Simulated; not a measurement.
# H_i in BeH₂ by PBEsol and r²SCAN

An H interstitial, placed in a void with 6 neighbours (H_i) in BeH₂ (Ibam), in a supercell of 72 atoms, run with PBEsol and with r²SCAN, both on PBEsol geometries, the first with 2 × 2 × 2 k-points, the second with 1 × 1 × 1 k-points. Chemical potentials are those of the pure elements in each functional. For H this is the H-rich limit, where the defect costs the least; other conditions shift all charge states alike. Each panel has its own valence edge at zero. The table lists the levels that lie inside the gap in both.

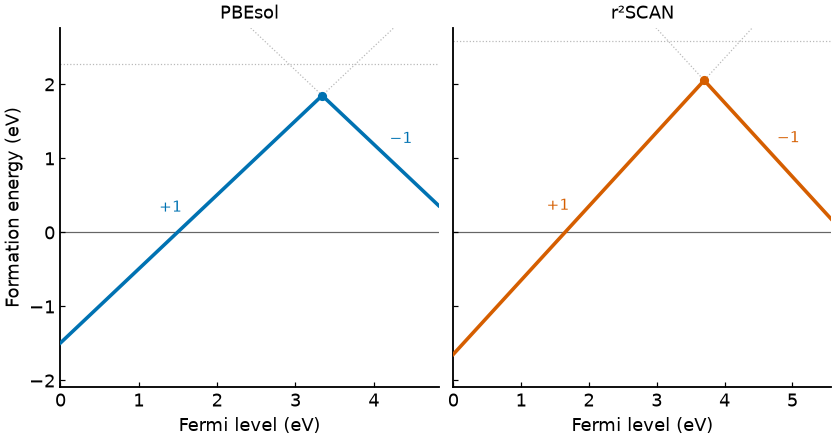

| level above the valence edge (eV) | PBEsol | r²SCAN |
| --- | --- | --- |
| ε(+1/−1) | 3.34 | 3.70 |
| gap | 4.83 | 5.58 |

The gap opens from 4.83 eV in PBEsol to 5.58 eV in r²SCAN. Through the gap the lowest state goes +1 → −1 in both. ε(+1/−1) moves up by 0.36 eV, counted from each one's valence edge. The k-points differ too, so differences of a tenth of an eV needn't come from the functional. Charge states from +1 to −1 were run. Only this site was run; in some charge states another one may be lower. Where a line runs below zero the crystal would take up the defect until the Fermi level has moved. Dotted lines continue the other charge states. Whether BeH₂ takes this structure at room conditions isn't tested here.

Values given without a source come from calculations.

Wall times in the study that this comes from, which may hold more runs than are used here, all on 4 threads of Arm Neoverse V1, shared host:

| run | level | formula | atoms | charge | k-mesh | cutoff | runs | wall time |
| --- | --- | --- | --- | --- | --- | --- | --- | --- |
| relaxation of atoms | PBEsol | Be24H49 | 73 | -1 to +1 | 1×1×1 | 420 eV | 2 | 30 to 62 s each |
| relaxation of atoms | PBEsol, spin-polarised | Be24H49 | 73 | 0 | 1×1×1 | 420 eV | 1 | 59 s |
| relaxation of atoms | PBEsol | BeH2 | 72 | 0 | 1×1×1 | 420 eV | 1 | 6.2 s |
| SCF and bands | PBEsol | BeH2 | 18 | 0 | 8×8×8 | 420 eV | 2 | 31 to 33 s each |
| SCF, from a saved state | PBEsol | Be24H49 | 73 | -1 to +1 | 2×2×2 | 420 eV | 2 | 17 to 18 s each |
| SCF, from a saved state | PBEsol, spin-polarised | Be24H49 | 73 | 0 | 2×2×2 | 420 eV | 2 | 37 s each |
| SCF and fields at the nuclei, from a saved state | PBEsol, spin-polarised | Be24H49 | 73 | 0 | 2×2×2 | 420 eV | 1 | 39 s |
| SCF | PBEsol | BeH2 | 72 | 0 | 2×2×2 | 420 eV | 1 | 12 s |
| place-levels (post-processing) | PBEsol | Be24H49 | 73 | 0 | – | – | 1 | 0.44 s |
| SCF | r2SCAN | Be24H49 | 73 | -1 to +1 | 1×1×1 | 500 eV | 2 | 11 s each |
| SCF and fields at the nuclei | r2SCAN, spin-polarised | Be24H49 | 73 | 0 | 1×1×1 | 500 eV | 1 | 43 s |
| SCF | r2SCAN | BeH2 | 72 | 0 | 1×1×1 | 500 eV | 1 | 7.2 s |
| SCF and bands | r2SCAN | BeH2 | 18 | 0 | 8×8×8 | 500 eV | 1 | 73 s |
| place-levels (post-processing) | r2SCAN | Be24H49 | 73 | 0 | – | – | 1 | 0.28 s |

Each time is that of one step. Some steps read the files of earlier runs, which need not all be listed here.
